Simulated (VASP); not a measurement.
# The band structure of TiSi₂, by element

TiSi₂ (space group Cmcm, No. 63); a = 3.530 Å, b = 13.519 Å and c = 3.565 Å. Computed with PBEsol in VASP (9 × 9 × 9 k-points). The size of the dots shows how much of each state lies on each element, as shares of the weight projected on atoms.

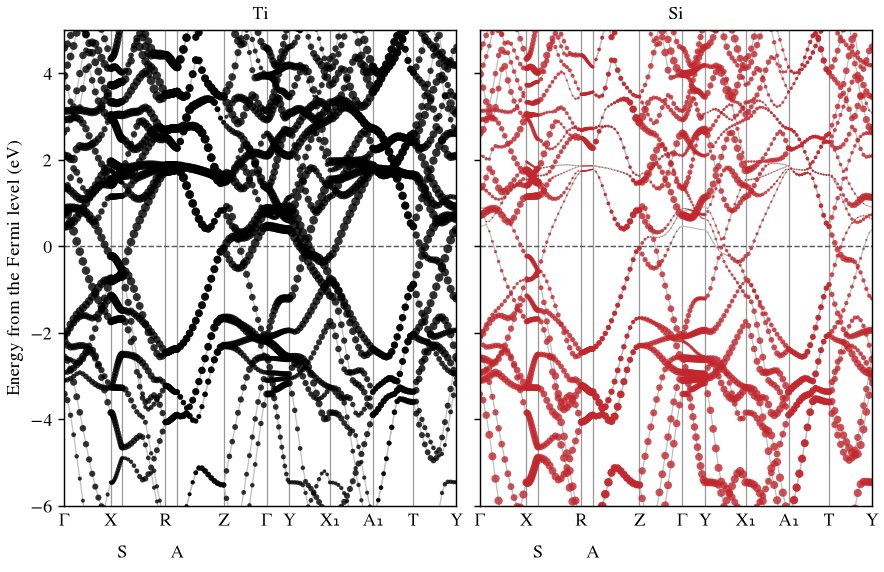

Within 0.3 eV of the Fermi level the states on these lines have 84 % of their weight on Ti and 16 % on Si. The run says nothing on whether this crystal structure is the stable one.

Cost of the run (VASP, SCF and bands, PBEsol, TiSi2, 6 atoms, k-mesh 9×9×9, cutoff 400 eV): 5.1 min of wall time on 4 MPI ranks of AMD EPYC 7R43 (Zen 3), shared host.
